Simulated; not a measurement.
# CH₇AlSn: one molecule under many settings, part 2 of 2

Gaussian basis; the settings change from run to run. The steps go on from the part before.

## Step 7: revPBE/def2-TZVPD

Set apart from the defaults: multiplicity 3, coordinates scaled by 1.05, D3(BJ) dispersion.

in.yaml reads:

```yaml
crystal:
  periodic: [false, false, false]
  atoms:
    - {symbol: C, position_ang: [-1.627468, 0.707064, -0.675956]}
    - {symbol: Sn, position_ang: [0.364250, -0.358420, -0.723762]}
    - {symbol: Al, position_ang: [1.670060, -0.481373, 1.743985]}
    - {symbol: H, position_ang: [-2.095564, 0.697610, -1.720295]}
    - {symbol: H, position_ang: [-2.334605, 0.183291, 0.055883]}
    - {symbol: H, position_ang: [-1.484077, 1.791829, -0.340303]}
    - {symbol: H, position_ang: [0.069520, -2.016543, -1.372205]}
    - {symbol: H, position_ang: [1.386646, 0.465053, -1.961226]}
    - {symbol: H, position_ang: [0.939364, 0.096969, 3.130100]}
    - {symbol: H, position_ang: [3.199023, -1.139344, 1.866822]}
basis:
  gaussian: {orbitals: def2-TZVPD}
magnetization: {spin_polarized: true, initial_magnetization: 2}
hamiltonian: {xc: {name: revPBE}, dispersion: d3bj}
output: {forces: true}
```

On the command line:

```console
$ dft run in.yaml --threads 2 --pin off --events-out ev --progress --plain --max-ram 4352MiB
```

The log of the run, shortened:

```text
Functional definition: revPBE
  name "revPBE"
  cite "Zhang & Yang, Phys. Rev. Lett. 80, 890 (1998) doi:10.1103/PhysRevLett.80.890"
  cite "Perdew, Burke & Ernzerhof, Phys. Rev. Lett. 77, 3865 (1996) doi:10.1103/PhysRevLett.77.3865"
[...]
1199 factors; their error is unknown
[...]
mean field -13575.78615159 eV, -498.9009390725 hartree, gradient 2.2e-5 eV, S^2 2.005730; 6 other end points of the search recorded, 0 dependent functions left out
[...]
reference -13575.78623681 eV, -498.9009422044 hartree; 25, 23 occupied and 174, 176 virtual orbitals, 1199 factors
Total energy: -13576.17399270 eV, -498.9151919705 hartree
Atom 0 at    -1.627468     0.707064    -0.675956 Å, force    -0.651406     0.472834     0.556454 eV/Å
Atom 1 at     0.364250    -0.358420    -0.723762 Å, force    -0.787940     0.154305    -1.192886 eV/Å
Atom 2 at     1.670060    -0.481373     1.743985 Å, force     0.660874    -0.017218     1.412534 eV/Å
Atom 3 at    -2.095564     0.697610    -1.720295 Å, force     0.748147    -0.141037     1.054137 eV/Å
Atom 4 at    -2.334605     0.183291     0.055883 Å, force     0.876759     0.581300    -0.858468 eV/Å
Atom 5 at    -1.484077     1.791829    -0.340303 Å, force    -0.106679    -1.298603    -0.393850 eV/Å
Atom 6 at     0.069520    -2.016543    -1.372205 Å, force     0.188287     0.462369     0.309887 eV/Å
Atom 7 at     1.386646     0.465053    -1.961226 Å, force    -0.187848    -0.287611     0.519169 eV/Å
Atom 8 at     0.939364     0.096969     3.130100 Å, force    -0.104628    -0.110428    -0.848985 eV/Å
Atom 9 at     3.199023    -1.139344     1.866822 Å, force    -0.635565     0.184089    -0.557993 eV/Å
Dipole moment:    -0.482416     0.135154    -0.510485 e Å
```

Wall time 15 s (2 threads of Arm Neoverse V1, shared host); peak memory 0.4 GiB.

Largest force 1.560 eV/Å, dipole 3.44 D, ⟨S²⟩ 2.006.

## Step 8: RPBE/ANO-RCC-VTZP

Options: atoms shaken by 0.15 Å, D3(BJ) with three-body dispersion.

in.yaml reads:

```yaml
crystal:
  periodic: [false, false, false]
  atoms:
    - {symbol: C, position_ang: [-1.492454, 0.753637, -0.374842]}
    - {symbol: Sn, position_ang: [0.335101, -0.198540, -0.583910]}
    - {symbol: Al, position_ang: [1.634891, -0.277494, 1.572080]}
    - {symbol: H, position_ang: [-1.801126, 0.920485, -1.800839]}
    - {symbol: H, position_ang: [-2.312864, 0.185509, -0.090598]}
    - {symbol: H, position_ang: [-1.621013, 1.754886, -0.335196]}
    - {symbol: H, position_ang: [0.097577, -2.291880, -1.160712]}
    - {symbol: H, position_ang: [1.273043, 0.436285, -1.856116]}
    - {symbol: H, position_ang: [0.858510, -0.014844, 3.215238]}
    - {symbol: H, position_ang: [3.190388, -1.105872, 1.790183]}
basis:
  gaussian: {orbitals: ANO-RCC-VTZP}
hamiltonian: {xc: {name: RPBE}, dispersion: d3bjatm}
output: {forces: true}
```

The command is unchanged.

The log of the run, shortened:

```text
Functional definition: RPBE
  name "RPBE"
  cite "Hammer, Hansen & Nørskov, Phys. Rev. B 59, 7413 (1999) doi:10.1103/PhysRevB.59.7413"
  cite "Perdew, Burke & Ernzerhof, Phys. Rev. Lett. 77, 3865 (1996) doi:10.1103/PhysRevLett.77.3865"
[...]
1633 factors; their error is unknown
[...]
mean field -175827.01218205 eV, -6461.5235178609 hartree, gradient 2.3e-5 eV, S^2 0.000000; 0 other end points of the search recorded, 0 dependent functions left out
[...]
reference -175827.01227788 eV, -6461.5235213828 hartree; 38, 38 occupied and 192, 192 virtual orbitals, 1633 factors
Total energy: -175828.56009137 eV, -6461.5804024792 hartree
Relativity: scalar
Atom 0 at    -1.492454     0.753637    -0.374842 Å, force    -0.217772    -1.204339    -5.374012 eV/Å
Atom 1 at     0.335101    -0.198540    -0.583910 Å, force     0.416177    -1.918275    -0.834381 eV/Å
Atom 2 at     1.634891    -0.277494     1.572080 Å, force     1.009776    -0.938891     2.405872 eV/Å
Atom 3 at    -1.801126     0.920485    -1.800839 Å, force     0.573277    -0.899741     2.833104 eV/Å
Atom 4 at    -2.312864     0.185509    -0.090598 Å, force    -1.562210    -1.087127     0.882195 eV/Å
Atom 5 at    -1.621013     1.754886    -0.335196 Å, force     0.038234     3.469604     1.302380 eV/Å
Atom 6 at     0.097577    -2.291880    -1.160712 Å, force     0.076376     1.757276     0.515952 eV/Å
Atom 7 at     1.273043     0.436285    -1.856116 Å, force     0.059904     0.181809    -0.398142 eV/Å
Atom 8 at     0.858510    -0.014844     3.215238 Å, force     0.378406     0.041431    -1.049048 eV/Å
Atom 9 at     3.190388    -1.105872     1.790183 Å, force    -0.772167     0.598254    -0.283920 eV/Å
Dipole moment:    -0.200943     0.404345    -0.169786 e Å
```

Wall time 13 s (2 threads of Arm Neoverse V1, shared host); peak memory 0.47 GiB.

Largest force 5.512 eV/Å, dipole 2.32 D.

## Step 9: rPW86-PBE/def2-TZVPP

Options: a point charge of 0.50 e beside it, D3(BJ) with three-body dispersion.

in.yaml reads:

```yaml
crystal:
  periodic: [false, false, false]
  atoms:
    - {symbol: C, position_ang: [-1.549969, 0.673395, -0.643768]}
    - {symbol: Sn, position_ang: [0.346905, -0.341352, -0.689297]}
    - {symbol: Al, position_ang: [1.590533, -0.458451, 1.660938]}
    - {symbol: H, position_ang: [-1.995775, 0.664391, -1.638376]}
    - {symbol: H, position_ang: [-2.223433, 0.174562, 0.053222]}
    - {symbol: H, position_ang: [-1.413406, 1.706504, -0.324098]}
    - {symbol: H, position_ang: [0.066210, -1.920517, -1.306862]}
    - {symbol: H, position_ang: [1.320615, 0.442907, -1.867834]}
    - {symbol: H, position_ang: [0.894632, 0.092351, 2.981048]}
    - {symbol: H, position_ang: [3.046689, -1.085089, 1.777926]}
basis:
  gaussian: {orbitals: def2-TZVPP, point_charges: [{charge: 0.50, position_ang: [6.352, -0.286, 0.109]}]}
hamiltonian: {xc: {name: rPW86-PBE}, dispersion: d3bjatm}
```

Same command.

The log of the run:

```text
Functional definition: rPW86-PBE
  name "rPW86-PBE"
  cite "Murray, Lee & Langreth, J. Chem. Theory Comput. 5, 2754 (2009) doi:10.1021/ct900365q"
  cite "Perdew, Burke & Ernzerhof, Phys. Rev. Lett. 77, 3865 (1996) doi:10.1103/PhysRevLett.77.3865"
  parent pbe
  exchange = rpw86_x
  correlation = pbe_c
1250 factors; their error is unknown
mean field evaluation 1: about -13584.3851 eV, gradient 6.9e1 eV
mean field evaluation 2: about -13531.6917 eV, gradient 1.2e2 eV
mean field evaluation 4: about -13595.5837 eV, gradient 1.1e1 eV
mean field evaluation 8: about -13595.8539 eV, gradient 7.0e-2 eV
mean field evaluation 16: about -13595.8373 eV, gradient 9.8e-5 eV
mean field -13595.83729769 eV, -499.6378051005 hartree, gradient 1.6e-5 eV, S^2 0.000000; 0 other end points of the search recorded, 0 dependent functions left out
reference -13595.83744430 eV, -499.6378104886 hartree; 24, 24 occupied and 197, 197 virtual orbitals, 1250 factors
Total energy: -13596.01793801 eV, -499.6444435101 hartree
```

Wall time 7 s (2 threads of Arm Neoverse V1, shared host); peak memory 0.3 GiB.

## Step 10: wB97/def2-TZVPD

Options: charge +1, multiplicity 2, restricted open-shell orbitals, atoms shaken by 0.15 Å.

in.yaml reads:

```yaml
crystal:
  periodic: [false, false, false]
  atoms:
    - {symbol: C, position_ang: [-1.789636, 0.583379, -0.802495]}
    - {symbol: Sn, position_ang: [0.202524, -0.372399, -1.010960]}
    - {symbol: Al, position_ang: [1.556086, -0.371348, 1.667704]}
    - {symbol: H, position_ang: [-1.987203, 0.784343, -1.423321]}
    - {symbol: H, position_ang: [-2.247733, 0.184756, 0.133814]}
    - {symbol: H, position_ang: [-1.342387, 1.485437, -0.299709]}
    - {symbol: H, position_ang: [0.045447, -1.969579, -1.281383]}
    - {symbol: H, position_ang: [1.011775, 0.298040, -1.861921]}
    - {symbol: H, position_ang: [0.879700, 0.227682, 3.120043]}
    - {symbol: H, position_ang: [2.920180, -0.948174, 1.591571]}
basis:
  gaussian: {orbitals: def2-TZVPD}
total_charge: 1
magnetization: {spin_polarized: false, initial_magnetization: 1}
hamiltonian: {xc: {name: wB97}}
output: {forces: true}
```

Same command.

The log of the run, shortened:

```text
Functional definition: wB97
  name "wB97"
  cite "Chai & Head-Gordon, J. Chem. Phys. 128, 084106 (2008) doi:10.1063/1.2834918"
  cite "Becke, J. Chem. Phys. 107, 8554 (1997) doi:10.1063/1.475007"
[...]
  # The coefficients of nought are those of the uniform gas.
[...]
      + integral(e_c_pw_opposite_spin*poly(b97_u_opposite, 1, cos1, cos2, cos3, cos4))
1199 factors; their error is unknown
640 factors; integrals over basis functions are off by at most 2.2e-5 eV
[...]
mean field -13562.00919686 eV, -498.3946453246 hartree, gradient 4.8e-5 eV, S^2 0.750000; 2 other end points of the search recorded, 0 dependent functions left out
[...]
reference -13562.00918377 eV, -498.3946448435 hartree; 24, 23 occupied and 175, 176 virtual orbitals, 1199 factors
Total energy: -13562.00918377 eV, -498.3946448435 hartree
Atom 0 at    -1.789636     0.583379    -0.802495 Å, force    19.508951   -14.356687    51.654962 eV/Å
Atom 1 at     0.202524    -0.372399    -1.010960 Å, force    -7.912353    -4.089689     5.696037 eV/Å
Atom 2 at     1.556086    -0.371348     1.667704 Å, force    -1.450229     1.052562     2.169843 eV/Å
Atom 3 at    -1.987203     0.784343    -1.423321 Å, force   -17.101234    14.741920   -48.551907 eV/Å
Atom 4 at    -2.247733     0.184756     0.133814 Å, force    -0.767700    -0.189129    -1.930492 eV/Å
Atom 5 at    -1.342387     1.485437    -0.299709 Å, force    -0.607866    -0.131104    -0.646934 eV/Å
Atom 6 at     0.045447    -1.969579    -1.281383 Å, force     0.208023    -1.257691     0.189622 eV/Å
Atom 7 at     1.011775     0.298040    -1.861921 Å, force     6.699145     5.314925    -6.328748 eV/Å
Atom 8 at     0.879700     0.227682     3.120043 Å, force     0.212465    -0.458219    -1.661471 eV/Å
Atom 9 at     2.920180    -0.948174     1.591571 Å, force     1.210798    -0.626888    -0.590912 eV/Å
Dipole moment:     0.407589     0.060329     0.652433 e Å
```

Run time: 30 s. Hardware: 2 threads of Arm Neoverse V1, shared host; peak memory 0.63 GiB.

Largest force 57.052 eV/Å.

## Step 11: All runs side by side

```csv
level,charge,multiplicity,geometry,functions,energy (eV),time
PBEsol/ANO-RCC-VTZP,0,1,relaxed,230,-175718.425,12 s
PBE/def2-mTZVPP,0,1,scaled,112,-13573.075,1.5 s
B97/def2-mTZVPP,0,1,relaxed,112,-13578.685,6 s
PBE/def2-SVPD,0,1,relaxed,132,-13569.904,2 s
SPW92/def2-TZVP,0,1,relaxed,160,-13529.762,7.5 s
revPBE/def2-TZVPD,0,3,scaled,199,-13576.174,15 s
RPBE/ANO-RCC-VTZP,0,1,shaken,230,-175828.560,13 s
rPW86-PBE/def2-TZVPP,0,1,"relaxed, point charge",221,-13596.018,7 s
wB97/def2-TZVPD,1,2,shaken,199,-13562.009,30 s
```

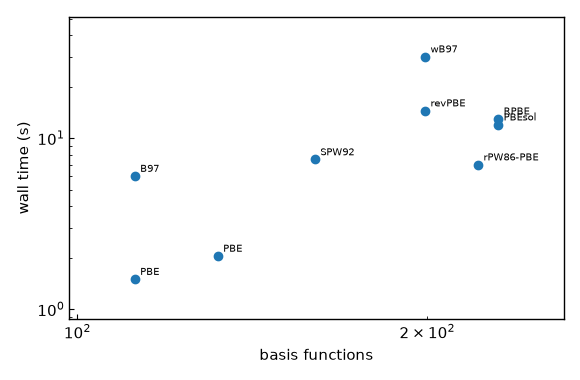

Wall time against the number of basis functions (shared host).

## Step 12: What came out

This closing draws on all 2 parts.

| quantity | value |
| --- | --- |
| runs | 9 |
| quickest | PBE/def2-mTZVPP, 1.5 s |
| slowest | wB97/def2-TZVPD, 30 s |
| spread of total energies, same state and geometry | 162188.7 eV |
| dipole, same state and geometry | 0.70 to 0.71 D |

What this shows: wB97/def2-TZVPD took 20 times as long as PBE/def2-mTZVPP. The jobs differ in tasks and options as well as level. The totals spread over 162189 eV; they can't be compared across methods or bases. Some of these runs are scalar-relativistic and others not, which shifts the totals of all-electron atoms past neon by eV; core potentials, where a basis has them, take the core out of the total altogether. At the PBE0-D4/def2-TZVP geometry and in the same state, runs without warnings or point charges leave forces up to 0.29 eV/Å (PBEsol/ANO-RCC-VTZP), against 5.5 eV/Å where the atoms were moved.
